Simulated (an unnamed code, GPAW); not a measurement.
## Energy-loss spectra of ZnBr2 (model structure) at finite momentum

What would EELS show for ZnBr2 (model structure) at finite q? The structure is a model built here, which may or may not match a known phase. The cell is first relaxed with the unnamed code.

Main program and level: GPAW 26.7.0; DFT, LDA, plane-wave PAW (GPAW data sets), scalar-relativistic, RPA, finite momentum transfer.

## 1. The starting structure

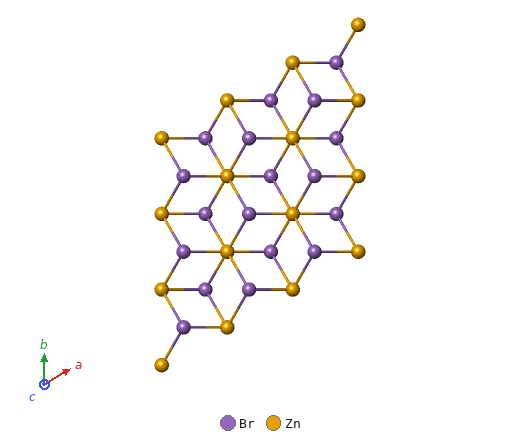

The cell as given, from above (bromine purple, zinc orange). 3×3×1 cells are drawn. Some periodic images of atoms are drawn too.

The cell holds 3 atoms: 2 Br and 1 Zn. Its edges and angles: a = 3.718 Å, b = 3.718 Å, c = 29.575 Å, α = 90.0°, β = 90.0°, γ = 60.0°. All Mn replaced by Zn in a single layer of MnBr2. Vacuum lies along c. The height across the vacuum is the one that the program set for its solve, not the one typed.

## 2. Relaxation

Spectra hang on bond lengths, so the cell is first brought to its minimum.

This step: DFT, LDA, plane-wave PAW, default files, scalar-relativistic, relaxation (unnamed code).

input.yaml

```yaml
crystal:
  lattice:
    - [3.7180892369, 5.8e-09, 0.0]
    - [1.8590446134, 3.2199597356, 0.0]
    - [0.0, 0.0, 19.00877751]
  atoms:
    - { symbol: Br, position: [0.6666666667, 0.6666666667, 0.42405312] }
    - { symbol: Br, position: [0.3333333333, 0.3333333333, 0.57594688] }
    - { symbol: Zn, position: [0.0, 0.0, 0.5] }
  periodic: [true, true, false]
kpoints:
  mp_grid: { grid: [7, 7, 1] }
scf:
  occupations: { method: fermi_dirac, width: 0.05 }
hamiltonian:
  xc: lda
output:
  forces: true
  stress: true
relax:
  f_tol: 0.02
  max_steps: 50
  cell: {}
```

Started as:

```sh
> dft run input.yaml --threads 1 --pin off --max-ram 4096MiB --backend cpu --events-out ev --progress --plain --runs-dir out
```

Numbers of over 12 decimals in the logs are rounded to 6 here.

The program printed:

```text
[...]
F+E_penalty+E_count = -8636.26248424 eV   max|allowed force component| = 8.607e-3 eV/Å   (the final SCF, on the basis selected at the relaxed cell)
  cell:  # Å, volume = 342.5066 Å³
    - [3.656870, 5.71986326241647e-9, 0]
    - [1.828435, 3.166942, 0]
    - [0, 0, 29.574629]
  atoms:
    - { symbol: Br, position: [0.666667, 0.666667, 0.272013] }
    - { symbol: Br, position: [0.333333, 0.333333, 0.370726] }
    - { symbol: Zn, position: [0, 0, 0.321370] }
[key lines of the parts left out:]
SCF converged after 7 iterations
Free energy (F): -8636.262484 eV
Fermi energy:    -5.283755 eV
P = ½ c Tr σ = 0.0181 N/m
```

Run time: 9.4 s. Hardware: 1 thread of Arm Neoverse V2, shared host; peak memory 0.42 GiB.

With the open boundary the program solves in a cell lengthened to 29.6 Å along the normal; volumes below are of that cell.

Step by step:

| step | energy less that of the first step (eV) | largest force component (eV/Å) | volume (Å³) |
| --- | --- | --- | --- |
| 1 | 0.0000 | 0.0657 | 354.07 |
| 2 | -0.0105 | 0.0229 | 347.13 |
| 3 | -0.0125 | 0.0090 | 342.51 |
| 4* | -0.0118 | 0.0086 | 342.51 |

Relaxation steps marked * repeat the geometry before them on a plane-wave basis chosen anew for their cell, so energy and pressure can jump there.

Forces are held to the 12 operations that the run works with; a distortion that breaks them can't arise in this run.

| cell as run | before | after | change |
| --- | --- | --- | --- |
| a (Å) | 3.718 | 3.657 | -1.6 % |
| b (Å) | 3.718 | 3.657 | -1.6 % |

The atoms that moved most (Å, along periodic axes as changes of fractional coordinates times the final cell, across vacuum about the mean position):

| atom | dx | dy | dz | length |
| --- | --- | --- | --- | --- |
| Br2 | 0.000 | 0.000 | 0.016 | 0.016 |
| Br1 | 0.000 | 0.000 | -0.016 | 0.016 |

Final coordinates:

```
Br Zn
1.0
     3.65687    0.00000    0.00000
     1.82844    3.16694    0.00000
     0.00000    0.00000   29.57463
Br Zn
2 1
Direct
  0.66667 0.66667 0.27201
  0.33333 0.33333 0.37073
  0.00000 0.00000 0.32137
```

The relaxation ends with a largest force component of 0.0086 eV/Å.

## 3. Ground state

First the ground state: is it a metal or has it a gap?

This step: DFT, LDA, plane-wave PAW (GPAW data sets), scalar-relativistic, ground state (GPAW 26.7.0).

The cell differs from the one that the last finished run ended in (c 29.575 → 19.009 Å).

gs.py

```python
from ase import Atoms
from ase.dft.bandgap import bandgap
from gpaw import GPAW, PW, FermiDirac

atoms = Atoms(['Br', 'Br', 'Zn'],
              cell=[[3.656870041434, 0.000000005737, 0.000000000000],
                    [1.828435015749, 3.166942357089, 0.000000000000],
                    [0.000000000000, 0.000000000000, 19.008777510000]],
              scaled_positions=[[0.666666666667, 0.666666666667, 0.423209370700],
                                [0.333333333333, 0.333333333333, 0.576790629300],
                                [0.000000000000, 1.000000000000, 0.500000000000]],
              pbc=[True, True, False])
atoms.calc = GPAW(mode=PW(500), xc='LDA', kpts={'size': (7, 7, 1), 'gamma': True},
                  occupations=FermiDirac(0.05), maxiter=150, txt='gs.txt')
print('energy (eV)', atoms.get_potential_energy())
print('Fermi level (eV)', atoms.calc.get_fermi_level())
print('valence electrons', atoms.calc.get_number_of_electrons())
print('gap (eV)', bandgap(atoms.calc, output=None)[0])
print('direct gap (eV)', bandgap(atoms.calc, direct=True, output=None)[0])
atoms.calc.write('gs.gpw')
```

Started as:

```sh
> OMP_NUM_THREADS=1 python gs.py
```

The program printed:

```text
__  _  _
 | _ |_)|_||  |
 |__||  | ||/\| - 26.7.0

Versions:
  Python: 3.12.14
  ASE:    3.29.0
  Numpy:  2.5.5
  Scipy:  1.18.1
  Libxc:  7.0.0

Input parameters:
  mode=PW(ecut=500.0),
  kpts=MonkhorstPack(size=(7, 7, 1), gamma=True),
  maxiter=150,
  occupations=Occupations(name='fermi-dirac', width=0.05, fixmagmom=False),
  xc=XC(name='LDA')

Diagonalizing LCAO Hamiltonian
Converting LCAO to pw mode

       Brn

[...]
|         15 |         2.671 |     0.000 |
|         16 |         3.552 |     0.000 |

Gap: 3.504 eV
Transition (v -> c):
  (s=0, k=1, n=12, [0.14, 0.14, 0.00]) -> (s=0, k=7, n=13, [0.43, 0.43, 0.00])
Direct/indirect transitions are different
Direct gap: 3.669 eV
Transition at: (s=0, k=0, n=12, [0.00, 0.00, 0.00])
vacuum-level: 2.976  # V

--- standard output ---
energy (eV) -8.529498
Fermi level (eV) -1.869312
valence electrons 26.0
gap (eV) 3.504252
direct gap (eV) 3.668780
[key lines of the parts left out:]
Converged in 10 steps
Free energy:      -8.529498
dipole moment: (-10.284651, -5.937846, -0.000029)  # |e|*Ang
```

This step gave:

| Item | Value |
| --- | --- |
| energy | -8.529 eV |
| Fermi energy | -1.869 eV |
| gap on the k-mesh | 3.504 eV |
| direct gap on the mesh | 3.669 eV |
| electrons | 26 |

There is a gap, 3.50 eV on this mesh (points off the mesh can give less).

## 4. Bands for the response

The response needs many more empty bands than the density does.

This step: DFT, LDA, plane-wave PAW (GPAW data sets), scalar-relativistic, bands at fixed density (GPAW 26.7.0).

nscf.py

```python
from ase.dft.bandgap import bandgap
from gpaw import GPAW, FermiDirac

calc = GPAW('gs.gpw').fixed_density(kpts={'size': (24, 24, 1), 'gamma': True}, nbands=56, convergence={'bands': 50},
                                    occupations=FermiDirac(0.001), txt='nscf.txt')
print('gap (eV)', bandgap(calc, output=None)[0])
print('direct gap (eV)', bandgap(calc, direct=True, output=None)[0])
print('top band over the Fermi level (eV)', min(calc.get_eigenvalues(kpt=k)[49] for k in range(len(calc.get_ibz_k_points()))) - calc.get_fermi_level())
calc.write('full.gpw', mode='all')
```

Started as:

```sh
> OMP_NUM_THREADS=1 python nscf.py
```

The program printed:

```text
Diagonalizing LCAO Hamiltonian
Converting LCAO to pw mode
convergence criteria:
- Maximum integral of absolute [eigenst]ate change: 4e-08 eV^2 / valence electron
maximum number of iterations: 150

SCF iterations
|iter     |      energy | eigst |  dens |
|iter:   1||             | +3.71 |       |
|iter:   2||             | +2.45 |       |
|iter:   3||             | +1.92 |       |
[...]
|iter:  16||             | -6.65 |       |
|iter:  17||             | -7.05 |       |
|iter:  18||             | -7.53c|       |
SCF steps: 18
  __  _  _
 | _ |_)|_||  |
 |__||  | ||/\| - 26.7.0

Versions:
  Python: 3.12.14
  ASE:    3.29.0
  Numpy:  2.5.5
  Scipy:  1.18.1
  Libxc:  7.0.0

Input parameters:
  mode=PW(ecut=500.0),
  convergence={'bands': 50},
  gpts=array([ 20,  20, 100]),
  kpts=MonkhorstPack(size=(24, 24, 1), gamma=True),
  maxiter=150,
  nbands=56,
  occupations=Occupations(name='fermi-dirac', width=0.001, fixmagmom=False),
  parallel={},
  xc=XC(name='LDA')

--- standard output ---
gap (eV) 3.388125
direct gap (eV) 3.640691
top band over the Fermi level (eV) 17.863542
```

Numbers from this step:

| Item | Value |
| --- | --- |
| gap on the k-mesh | 3.388 eV |
| direct gap on the mesh | 3.641 eV |

## 5. Loss at finite momentum

The inverse dielectric function at finite momentum is what electrons and inelastic X-rays measure.

This step: DFT, LDA, plane-wave PAW (GPAW data sets), scalar-relativistic, RPA, finite momentum transfer (GPAW 26.7.0).

eels.py

```python
import numpy as np
from gpaw.response.df import DielectricFunction

df = DielectricFunction('full.gpw', frequencies={'type': 'nonlinear', 'domega0': 0.03, 'omega2': 8},
                        ecut=30,
                        eta=0.05,
                        nbands=50,
                        truncation='2D',
                        txt='df.txt')
for i, q_c in enumerate([[0.0833333333, 0.0833333333, 0.0000000000], [0.1666666667, 0.1666666667, 0.0000000000], [0.3333333333, 0.3333333333, 0.0000000000], [0.5000000000, 0.5000000000, 0.0000000000], [0.7500000000, 0.7500000000, 0.0000000000], [1.0000000000, 1.0000000000, 0.0000000000]]):
    df.get_eels_spectrum(xc='RPA', q_c=np.array(q_c), filename=f'eels_{i}.csv')
```

Started as:

```sh
> OMP_NUM_THREADS=1 python eels.py
```

The program printed:

```text
Using integrator: PointIntegrator
NonLinearFrequencyDescriptor(from 0.000 to 37.002 eV, 424 points)
Nonperiodic BCs:  [False False  True]
Using integrator: PointIntegrator
NonLinearFrequencyDescriptor(from 0.000 to 37.002 eV, 424 points)
Nonperiodic BCs:  [False False  True]

Calculating chi0 body with:
    Ground state adapter containing:
    Number of spins: 1
    Number of kpoints: 576
    Number of irreducible kpoints: 61
    Number of completely occupied states: 13
    Number of partially occupied states: 13

    Linear response parametrization:
    q_c: [0.0833333333, 0.0833333333, 0.0]
    Number of frequency points: 424
    Planewave cutoff: 30.0
    Number of bands: 50
    Number of planewaves: 89
    Broadening (eta): 0.05

Integrating chi0 body.

Symmetries of q_c:
    Direct symmetries (Uq -> q): 2
    Indirect symmetries (TUq -> q): 0
In total 2 allowed symmetries.

300 groups of equivalent kpoints. 47.916667% reduction.

Integral kind: spectral function
```

This step gave:

| Property | Result |
| --- | --- |
| centre of weight of the strongest loss peak in the window | 13.08 eV |

The loss function −Im 1/ε(q,E) has structure finer than the step of the table below, so its rows give means over 1 eV, whole bins alone (the curve runs from 0 to 17.8 eV). Peaks (eV: height): q = 0.17 Å⁻¹ 7.2: 0.479, 13.3: 0.926, 14.7: 0.903; q = 0.33 Å⁻¹ 15.2: 0.718; q = 0.66 Å⁻¹ 9.8: 0.218, 16.5: 0.392; q = 0.99 Å⁻¹ 5.6: 0.0699, 11.1: 0.136, 15.6: 0.229; q = 1.49 Å⁻¹ 13.1: 0.128, 14.7: 0.147.

The momentum lies along (0.87, 0.50, 0.00); shown as far as the bands summed reach, 18 eV; for a sheet the height is as the program scales it. Table of loss function −Im 1/ε(q,E) by energy loss; means over each step:

| energy loss (eV) | q = 0.17 Å⁻¹ | q = 0.33 Å⁻¹ | q = 0.66 Å⁻¹ | q = 0.99 Å⁻¹ | q = 1.49 Å⁻¹ |
| --- | --- | --- | --- | --- | --- |
| 1 | 5.0e-4 | 2.8e-4 | 1.6e-4 | 1.1e-4 | 7.3e-5 |
| 2 | 0.00115 | 6.3e-4 | 3.6e-4 | 2.6e-4 | 1.6e-4 |
| 3 | 0.00240 | 0.00121 | 7.0e-4 | 6.1e-4 | 3.1e-4 |
| 4 | 0.0319 | 0.0100 | 0.00613 | 0.00590 | 0.00327 |
| 5 | 0.0934 | 0.0578 | 0.0393 | 0.0262 | 0.0121 |
| 6 | 0.176 | 0.0780 | 0.0442 | 0.0326 | 0.0214 |
| 7 | 0.379 | 0.164 | 0.0634 | 0.0332 | 0.0222 |
| 8 | 0.418 | 0.205 | 0.0948 | 0.0715 | 0.0389 |
| 9 | 0.486 | 0.251 | 0.124 | 0.0821 | 0.0608 |
| 10 | 0.610 | 0.343 | 0.190 | 0.102 | 0.0758 |
| 11 | 0.748 | 0.384 | 0.171 | 0.121 | 0.0808 |
| 12 | 0.750 | 0.393 | 0.183 | 0.129 | 0.107 |
| 13 | 0.824 | 0.469 | 0.241 | 0.164 | 0.124 |
| 14 | 0.781 | 0.528 | 0.259 | 0.178 | 0.117 |
| 15 | 0.806 | 0.667 | 0.325 | 0.202 | 0.138 |
| 16 | 0.591 | 0.646 | 0.377 | 0.214 | 0.128 |
| 17 | 0.452 | 0.522 | 0.368 | 0.209 | 0.124 |

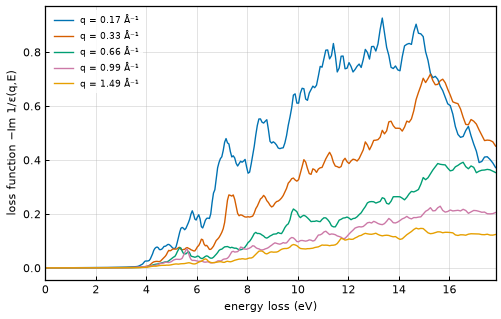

Loss function −Im 1/ε(q,E), plotted against energy loss.

## 6. Results

| Property | Result |
| --- | --- |
| centre of weight of the strongest loss peak in the window (loss at finite momentum, q = 0.17 per Å) | 13.1 eV |

In words: At q = 0.17 Å⁻¹ the loss function has distinct maxima near 8.5 eV, 11.4 eV, 13.3 eV and 14.7 eV. Heights and fine structure depend on the k-mesh and the broadening typed. The window ends at 18 eV, and stronger loss can lie above it. Excitons are missing, and the LDA gap sets the onset of loss too low as a rule.

[Machine, clock and banner lines and Python warnings are left out of the logs.]

[Logs are printed without paths, hosts, clocks, repeated set-up lines and the standing remarks that a program may print on its own settings, such as how far it seeks lower states.]

[Hosts, paths, dates, database ids (printed as entryN), source tags and the programs' standing remarks are cut or masked in the printed files.]
